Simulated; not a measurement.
# IrS (model structure) sheet: optical absorption, part 2 of 2

Wanted: the polarisability per area and the absorbance of a IrS (model structure) sheet. The cell was made here by substitution or stacking, whether or not such a phase is known.

DFT, PBE, plane-wave PAW, default files, scalar-relativistic, independent-particle optical response without local fields.

So far. Step 3 (Ground state and bands): There are states at the Fermi level within the smearing, so the occupations stay smeared and the carriers get a Drude term.

## 4. Spectrum

With the density converged, the vertical transitions are summed over the zone.

This step: DFT, PBE, plane-wave PAW, default files, scalar-relativistic, independent-particle optical response without local fields.

File input.yaml:

```yaml
crystal:
  lattice:
    - [3.874029058, 0.0, 0.0]
    - [0.0, 3.874029058, 0.0]
    - [0.0, 0.0, 17.72]
  atoms:
    - { symbol: Ir, position: [0.5, 0.0, 0.5] }
    - { symbol: Ir, position: [0.0, 0.5, 0.5] }
    - { symbol: S, position: [0.0, 0.0, 0.5767735488] }
    - { symbol: S, position: [0.5, 0.5, 0.4232264512] }
kpoints:
  mp_grid: { grid: [9, 9, 1] }
scf:
  occupations: { method: fermi_dirac, width: 0.05 }
hamiltonian:
  xc: pbe
  pseudopotentials: { kind: paw }
output:
  optics:
    e_range: [0, 10]
    de: 0.05
    sigma: 0.05
    drude_damping: 0.1
    nscf_kmesh: { grid: [16, 16, 1] }
    bands: { spectra_wanted_up_to: 10 }
```

Run with:

```
dft run input.yaml --threads 4 --pin off --max-ram 8192MiB --backend cpu --events-out ev --progress --plain --runs-dir out
```

Numbers of over 12 decimals in the logs are rounded to 6 here.

What it wrote:

```text
[...]
Crystal: 4 atoms, lattice volume = 265.944 Å³
Basis set: ecut = 420 eV, 5243 PW (Γ)
Bands: 28, of which v1, the nominal top of the filled ones, is band 23 counted from 1 (22 counted from 0)
Symmetry: 16 space group operations
[...]
k-points: 15 of 81
[...]
SCF iter   1: F=—  HF=-25674.427571 eV  |F-HF|=—  |Δ(HF+E_count)|=         —  Δρ=4.07e-3  dr2=3.49e-2  ethr=1.77e-3  ⟨swp⟩=8.9  Hψ=2261  notcnv=0
[...]
SCF iter   9: F=-25674.420648 eV  HF=-25674.420648 eV  |F-HF|=1.82e-11  |Δ(HF+E_count)|=  2.15e-10  Δρ=5.41e-8  dr2=8.07e-12  ethr=1.00e-12  ⟨swp⟩=3.7  Hψ=1707  notcnv=0
SCF 1 converged in 9 iterations: F = -25674.420648 eV  dr2 = 8.07e-12
[...]
WARN: output.optics: on 13 of the rows wanted, those up to 10.000 eV, the energy-loss function is not bounded in the bands left out, and is left empty along some axis. In full: what the bands over the 63 summed would add to eps1, eps2 and the energy-loss function is held between a lower and an upper bound (10 Lanczos steps). eps1, eps2 and their loss function (loss_summed_bands) are given on every row as the summed b [...]
SCF converged after 9 iterations
Free energy (F): -25674.420648 eV
[...]
Internal energy: -25674.392793 eV  (E = F + TS)
E sigma→0 (E₀):  -25674.406721 eV
Entropy (-TS):   -0.027855 eV (-6.964 meV/atom)
Fermi energy:    0.876482 eV
[...]
--- Band table (eV; the first three rows and the last of 15) ---
  k-point 0: bands = [... 19 lower, -0.2771, 0.0006, 0.0006, 0.3472, 1.5545, 1.6530, 2.1530, 2.1530, ... 1 higher]
  k-point 1: bands = [... 19 lower, -0.6146, -0.5239, -0.1983, 0.7640, 1.5325, 1.7190, 2.1214, 2.1383, ... 1 higher]
  k-point 2: bands = [... 19 lower, -1.2017, -1.1494, -0.8105, 1.0067, 1.3823, 1.7851, 2.0270, 2.5031, ... 1 higher]
  k-point 14: bands = [... 19 lower, -3.0948, -1.5224, -1.1437, -0.9367, -0.6935, 1.4199, 1.4628, 6.2128, ... 1 higher]
```

Wall time 31 s (4 threads of Intel Xeon Platinum 8488C (Sapphire Rapids), shared host); peak memory 1.7 GiB.

Read-outs, printed or worked out from the files:

```
strongest absorbance peak                           : 3.376 eV
peak absorbance                                     : 18.02 %
bands summed                                        : 63
spectra valid up to                                 : 15.69 eV
program's estimate of the k-sum error in Im epsilon : 0.59 %
electrons in the f-sum                              : 28.18
```

The absorbance of the free sheet, E ∥ x or y has structure finer than the step of the table below, so its rows give means over 0.5 eV, whole bins alone (the curve runs from 0.3 to 10 eV). Peaks (eV: height): 3.40: 17.7, 3.55: 17.8, 4.55: 13.3, 6.15: 12.7, 8.05: 11.5, 8.90: 11.7, 9.95: 16.0.

Absorbance of the free sheet, E ∥ x or y against photon energy; means over each step:

```tsv
photon energy (eV)	absorbance of the free sheet, E ∥ x or y (%)
1.0	3.29
1.5	3.98
2.0	6.28
2.5	8.50
3.0	12.5
3.5	16.3
4.0	8.53
4.5	8.45
5.0	7.75
5.5	5.85
6.0	8.63
6.5	10.2
7.0	7.08
7.5	6.67
8.0	8.26
8.5	7.26
9.0	10.1
9.5	12.2
```

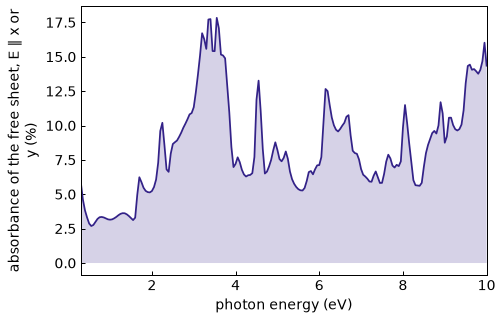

Absorbance of the free sheet, E ∥ x or y against photon energy.

The Im polarisability per area, E ∥ x or y has structure finer than the step of the table below, so its rows give means over 0.5 eV, whole bins alone (the curve runs from 0.3 to 10 eV). Peaks (eV: height): 1.70: 6.15, 2.25: 7.95, 3.20: 9.95, 3.35: 10.2, 3.55: 9.72, 4.55: 5.31, 6.15: 3.72.

Im polarisability per area, E ∥ x or y against photon energy; means over each step:

```tsv
photon energy (eV)	Im polarisability per area, E ∥ x or y (Å)
1.0	5.46
1.5	4.33
2.0	5.25
2.5	5.86
3.0	7.49
3.5	8.84
4.0	3.75
4.5	3.25
5.0	2.65
5.5	1.78
6.0	2.48
6.5	2.74
7.0	1.72
7.5	1.50
8.0	1.78
8.5	1.45
9.0	1.96
9.5	2.32
```

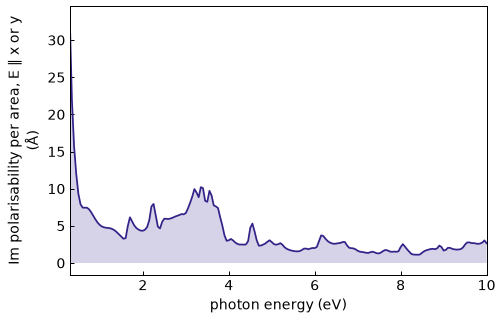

Im polarisability per area, E ∥ x or y against photon energy.

Re polarisability per area, E ∥ x or y against photon energy:

```tsv
photon energy (eV)	Re polarisability per area, E ∥ x or y (Å)
1	-2.88
2	3.58
3	3.60
4	-2.68
5	-1.36
6	0.465
7	-1.11
8	0.425
9	-0.174
10	-1.48
```

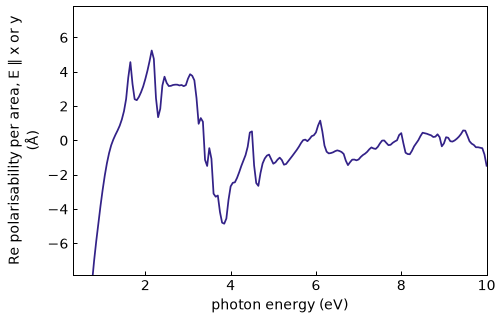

Re polarisability per area, E ∥ x or y, plotted against photon energy.

## 5. What came out

| Quantity | Value |
| --- | --- |
| gap on the path | 0 eV |
| strongest absorbance peak | 3.38 eV |
| peak absorbance | 18.0 % |

**Reading.** At this level (PBE, independent particles) the IrS sheet is metallic or nearly so and absorbs 10.2 % of green light at normal incidence. In the base run the highest peak of the absorbance, the carriers’ rise at the lowest energies apart, is 18.0 % of normally incident light, at 3.38 eV (E ∥ x, up to 10 eV). The carriers' damping of 0.1 eV is typed, not computed; it shapes the response at the lowest energies. The run has no spin polarisation; magnetic order or correlation, untested here, could change the spectrum. Spin-orbit coupling is left out although heavy atoms are present. In the base run the cell is 17.7 Å high, and the in-plane polarisability is (ε − 1) times that height over 4π; a run in another cell uses its own height. The Fermi-Dirac width of 0.05 eV acts as an electron temperature of 580 K in the carriers' term.

[Logs are printed without paths, hosts, clocks, repeated set-up lines and the standing remarks that a program may print on its own settings, such as how far it seeks lower states.]

[Hosts, paths, dates, database ids (printed as entryN), source tags and the programs' standing remarks are cut or masked in the printed files.]
